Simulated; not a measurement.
# Charge states of F_i in K₂TiF₆

An F interstitial, placed in a void with 6 neighbours (F_i) in K₂TiF₆ (P3̄m1), in a supercell of 54 atoms. The total energies were computed with PBEsol. Formation energies are given with chemical potentials of the pure elements. For F this is the F-rich limit, where the defect costs the least; other conditions shift all charge states alike. The solid line is the lowest formation energy, dotted lines continue each charge state, and the slope is the charge.

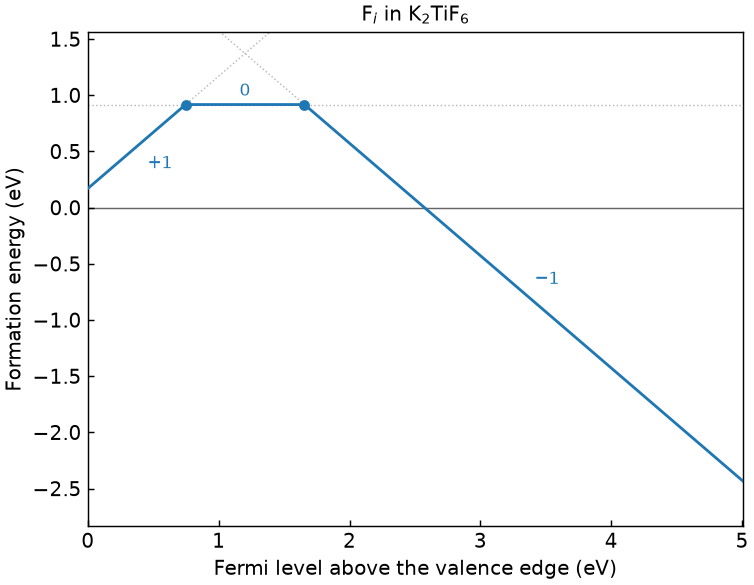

**Which charge state is the lowest with the Fermi level 2.0 eV above the valence edge, and what does the defect cost there?** −1, at 0.57 eV.

**Where is the level ε(+1/0)?** 0.75 eV above the valence edge, which is 4.26 eV below the conduction edge.

**Does it act as a donor or an acceptor when the Fermi level is in the middle of the gap?** As an acceptor: it is negatively charged.

Where a line runs below zero the crystal would take up the defect until the Fermi level has moved. Charge states from +1 to −1 were run. Only this site was run; in some charge states another one may be lower. Charged states carry corrections for the periodic images and the potential's zero, of up to 0.25 eV. PBEsol gives a gap of 5.01 eV, probably less than the measured one, and it can misplace deep levels by an eV or more.

Measured cost of this study's runs, whether or not they are used above, all on 4 threads of Arm Neoverse V1, shared host:

| run | level | formula | atoms | charge | k-mesh | cutoff | runs | wall time |
| --- | --- | --- | --- | --- | --- | --- | --- | --- |
| relaxation of atoms | PBEsol | K12Ti6F37 | 55 | -1 | 1×1×1 | 420 eV | 1 | 4.6 min |
| relaxation of atoms | PBEsol, spin-polarised | K12Ti6F37 | 55 | 0 | 1×1×1 | 420 eV | 1 | 8.8 min |
| relaxation of atoms | PBEsol | K12Ti6F37 | 55 | +1 | 1×1×1 | 420 eV | 1 | 6.8 min |
| relaxation of atoms | PBEsol, spin-polarised | K12Ti6F37 | 55 | +1 | 1×1×1 | 420 eV | 1 | 7.2 min |
| relaxation of atoms | PBEsol | K2TiF6 | 27 | 0 | 1×1×2 | 420 eV | 1 | 4.8 s |
| SCF and bands | PBEsol | K2TiF6 | 9 | 0 | 6×6×6 | 420 eV | 2 | 9.8 to 10 s each |
| SCF, from a saved state | PBEsol | K12Ti6F37 | 55 | -1 | 2×2×2 | 420 eV | 1 | 67 s |
| SCF, from a saved state | PBEsol, spin-polarised | K12Ti6F37 | 55 | 0 | 2×2×2 | 420 eV | 3 | 4 to 5.4 min each |
| SCF and fields at the nuclei, from a saved state | PBEsol, spin-polarised | K12Ti6F37 | 55 | 0 | 2×2×2 | 420 eV | 1 | 2 min |
| SCF, from a saved state | PBEsol | K12Ti6F37 | 55 | +1 | 2×2×2 | 420 eV | 1 | 64 s |
| SCF and fields at the nuclei, from a saved state | PBEsol, spin-polarised | K12Ti6F37 | 55 | +1 | 2×2×2 | 420 eV | 1 | 2.1 min |
| SCF | PBEsol | K2TiF6 | 27 | 0 | 2×2×4 | 420 eV | 1 | 10 s |
| place-levels (post-processing) | PBEsol | K12Ti6F37 | 55 | 0 | – | – | 1 | 0.46 s |

Each time is that of one step. Some steps read the files of earlier runs, which need not all be listed here.
